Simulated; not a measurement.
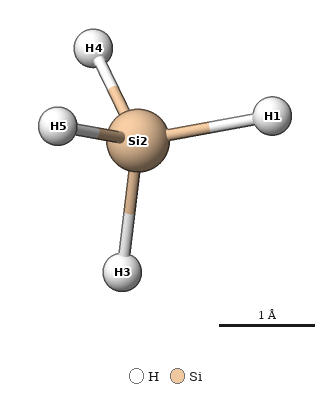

Fig. 1: The structure as given in the input (ball-and-stick view, seen at a tilt; atoms are numbered from 1 in the order of the input).

**Geometry relaxation of SiH$_{4}$**

System: SiH$_{4}$.
Method: RKS PBE0-D4/def2-TZVP.

Figures and captions count atoms from 1; the log counts them from 0 in places.

**The input**
```yaml
crystal:
  periodic: [false, false, false]
  atoms:
    - {symbol: H, position_ang: [0.431969, 1.110189, -2.131139]}
    - {symbol: Si, position_ang: [1.303136, 0.905173, -0.950518]}
    - {symbol: H, position_ang: [1.438903, -0.541517, -0.642956]}
    - {symbol: H, position_ang: [0.768512, 1.624769, 0.232796]}
    - {symbol: H, position_ang: [2.657703, 1.443599, -1.252862]}
basis:
  gaussian: {orbitals: def2-TZVP}
hamiltonian: {xc: pbe0, dispersion: d4}
relax: {f_tol: 0.005, max_steps: 200}
```

Run on 4 threads of AMD EPYC, 31 GiB of memory available, shared host.

Run as:
```bash
dft run in.yaml --threads 4 --pin off --events-out ev --progress --plain --max-ram 9574MiB
```

**Log**
```
Functional definition: PBE0
  name "PBE0"
  cite "Adamo & Barone, J. Chem. Phys. 110, 6158 (1999) doi:10.1063/1.478522"
  cite "Perdew, Burke & Ernzerhof, Phys. Rev. Lett. 77, 3865 (1996) doi:10.1103/PhysRevLett.77.3865"
  parent pbe
  parameter a = 0.25
  parameter kappa = 0.804
  parameter beta = 0.06672455060314922
  exchange = (1 - a)*pbe_x(kappa = kappa, mu = beta*pi^2/3) + a*exact_x
  correlation = pbe_c(beta = beta)
444 factors; their error is unknown
mean field evaluation 1: about -7938.7844 eV, gradient 8.5e0 eV
mean field evaluation 2: about -7939.0037 eV, gradient 3.9e0 eV
mean field evaluation 4: about -7939.0484 eV, gradient 8.0e-2 eV
mean field evaluation 8: about -7939.0819 eV, gradient 6.8e-4 eV
mean field -7939.08188326 eV, -291.7558779068 hartree, gradient 1.6e-5 eV, S^2 0.000000; 0 other end points of the search recorded, 0 dependent functions left out
the calculation of the forces begins
reference -7939.08190999 eV, -291.7558788890 hartree; 9, 9 occupied and 52, 52 virtual orbitals, 444 factors
relax step   1: F+E_penalty+E_count = -7939.11646558 eV  Δ(F+E_penalty+E_count) = +0.000e0 eV  max|allowed force component| = 2.871e-1 eV/Å  Δτ_max = 0.0000 Å  (18 SCF iters, accepted)
these checks for a lower state are left out or cut short: starts, cluster_reference, orbital_swaps, neighbouring_geometries, increment
444 factors; their error is unknown
mean field evaluation 16: about -7939.0852 eV, gradient 2.9e-5 eV
mean field -7939.08517767 eV, -291.7559989741 hartree, gradient 2.9e-5 eV, S^2 0.000000; 0 other end points of the search recorded, 0 dependent functions left out
the calculation of the forces begins
reference -7939.08520441 eV, -291.7559999568 hartree; 9, 9 occupied and 52, 52 virtual orbitals, 444 factors
relax step   2: F+E_penalty+E_count = -7939.11975968 eV  Δ(F+E_penalty+E_count) = -3.294e-3 eV  max|allowed force component| = 3.286e-2 eV/Å  Δτ_max = 0.0203 Å  (19 SCF iters, accepted)
these checks for a lower state are left out or cut short: starts, cluster_reference, orbital_swaps, neighbouring_geometries, increment
444 factors; their error is unknown
mean field -7939.08538659 eV, -291.7560066517 hartree, gradient 1.5e-5 eV, S^2 0.000000; 0 other end points of the search recorded, 0 dependent functions left out
the calculation of the forces begins
reference -7939.08541332 eV, -291.7560076343 hartree; 9, 9 occupied and 52, 52 virtual orbitals, 444 factors
relax step   3: F+E_penalty+E_count = -7939.11996730 eV  Δ(F+E_penalty+E_count) = -2.076e-4 eV  max|allowed force component| = 8.485e-3 eV/Å  Δτ_max = 0.0053 Å  (17 SCF iters, accepted)
these checks for a lower state are left out or cut short: starts, cluster_reference, orbital_swaps, neighbouring_geometries, increment
444 factors; their error is unknown
mean field -7939.08539402 eV, -291.7560069247 hartree, gradient 2.2e-5 eV, S^2 0.000000; 0 other end points of the search recorded, 0 dependent functions left out
the calculation of the forces begins
reference -7939.08542076 eV, -291.7560079074 hartree; 9, 9 occupied and 52, 52 virtual orbitals, 444 factors
relax step   4: F+E_penalty+E_count = -7939.11997540 eV  Δ(F+E_penalty+E_count) = -8.104e-6 eV  max|allowed force component| = 5.760e-4 eV/Å  Δτ_max = 0.0005 Å  (14 SCF iters, accepted)
444 factors; their error is unknown
mean field evaluation 32: about -7939.0521 eV, gradient 8.0e-2 eV
```

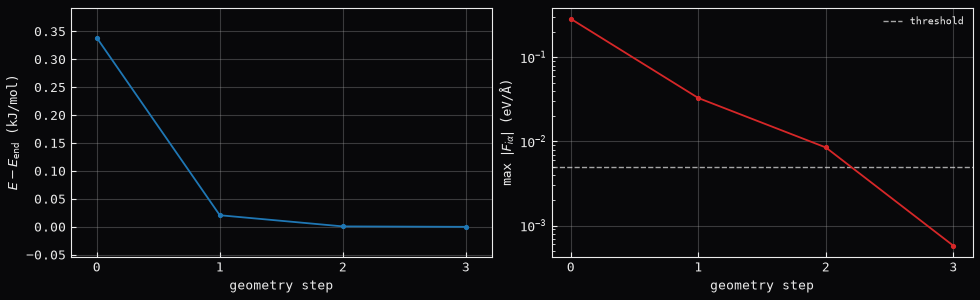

Fig. 2: Progress of the relaxation, step by step (the first geometry is step 0 here and step 1 in the log).

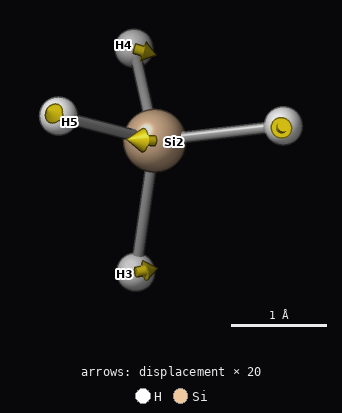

Fig. 3: The starting structure with the displacements as yellow arrows, magnified 20 times (ball-and-stick view, seen at a tilt). The two geometries are laid on each other by the best rigid fit. The atom that moves furthest after the best rigid fit is Si2 (0.017 Å). Largest moves by element: Si 0.017 Å, H 0.014 Å. Over 3 geometry steps the energy falls by 0.34 kJ/mol. Largest force component: 0.29 eV/Å at the start, 0.00058 eV/Å at the end. (Atoms are counted from 1 in the order of the input.)

```
mean field -7939.08539402 eV, -291.7560069247 hartree, gradient 2.2e-5 eV, S^2 0.000000; 1 other end points of the search recorded, 0 dependent functions left out
the calculation of the forces begins
reference -7939.08542076 eV, -291.7560079074 hartree; 9, 9 occupied and 52, 52 virtual orbitals, 444 factors
Total energy: -7939.12000214 eV, -291.7572787498 hartree
Atom 0 at     0.427774     1.104918    -2.119226 Å, force    -0.000389     0.000113    -0.000576 eV/Å
Atom 1 at     1.320050     0.908445    -0.948939 Å, force     0.000222    -0.000020     0.000128 eV/Å
Atom 2 at     1.426400    -0.541039    -0.645524 Å, force     0.000091    -0.000439     0.000087 eV/Å
Atom 3 at     0.758297     1.620239     0.226711 Å, force    -0.000144     0.000268     0.000401 eV/Å
Atom 4 at     2.667704     1.449650    -1.257701 Å, force     0.000220     0.000078    -0.000039 eV/Å
Dipole moment:     0.000004     0.000003    -0.000003 e Å
```

**Trajectory as extended XYZ (Å, eV, eV/Å), 4 frames, from step=1 to step=4**
```
5
Properties=species:S:1:pos:R:3:forces:R:3 step=1 energy=-7939.11647
H     0.4320    1.1102   -2.1311   -0.0796  -0.0186  -0.0007
Si    1.3031    0.9052   -0.9505    0.2871   0.0448   0.0457
H     1.4389   -0.5415   -0.6430   -0.0809   0.0010  -0.0139
H     0.7685    1.6248    0.2328   -0.0736  -0.0210  -0.0220
H     2.6577    1.4436   -1.2529   -0.0530  -0.0062  -0.0091
5
Properties=species:S:1:pos:R:3:forces:R:3 step=2 energy=-7939.11976
H     0.4272    1.1035   -2.1157   -0.0014   0.0088  -0.0253
Si    1.3230    0.9092   -0.9490   -0.0015  -0.0071   0.0117
H     1.4229   -0.5413   -0.6458    0.0184   0.0097  -0.0006
H     0.7555    1.6188    0.2255    0.0174   0.0052   0.0020
H     2.6717    1.4520   -1.2596   -0.0329  -0.0166   0.0122
5
Properties=species:S:1:pos:R:3:forces:R:3 step=3 energy=-7939.11997
H     0.4280    1.1048   -2.1188   -0.0051   0.0013  -0.0071
Si    1.3201    0.9085   -0.9489   -0.0004   0.0000  -0.0001
H     1.4263   -0.5406   -0.6456    0.0010  -0.0085   0.0018
H     0.7584    1.6200    0.2263   -0.0030   0.0043   0.0070
H     2.6673    1.4495   -1.2576    0.0076   0.0030  -0.0016
5
Properties=species:S:1:pos:R:3:forces:R:3 step=4 energy=-7939.11997
H     0.4278    1.1049   -2.1192   -0.0004   0.0001  -0.0006
Si    1.3200    0.9084   -0.9489    0.0002   0.0000   0.0001
H     1.4264   -0.5410   -0.6455    0.0001  -0.0004   0.0001
H     0.7583    1.6202    0.2267   -0.0001   0.0003   0.0004
H     2.6677    1.4497   -1.2577    0.0002   0.0001   0.0000
```

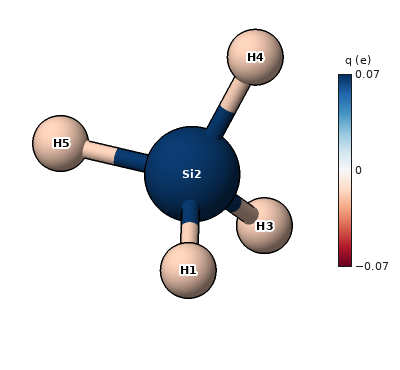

Fig. 4: Mulliken charges, as the colour of each atom (ball-and-stick view, seen at a tilt; atoms are numbered from 1 in the order of the input; Mulliken charges depend strongly on the basis). By element: H −0.02 and Si +0.07 e.

**Summary**

| quantity | value |
| --- | --- |
| outcome | converged |
| total energy | −7939.1200 eV |
| mean-field energy | −7939.0854 eV |
| dispersion energy | −0.0346 eV |
| SCF solution under orbital rotations | stable |
| largest force (length of the vector) at the end | 0.001 eV/Å |
| dipole moment | 0.00 D |
| wall time | 1.4 s (CPU time 4.1 s) |
| peak memory | 0.43 GiB |
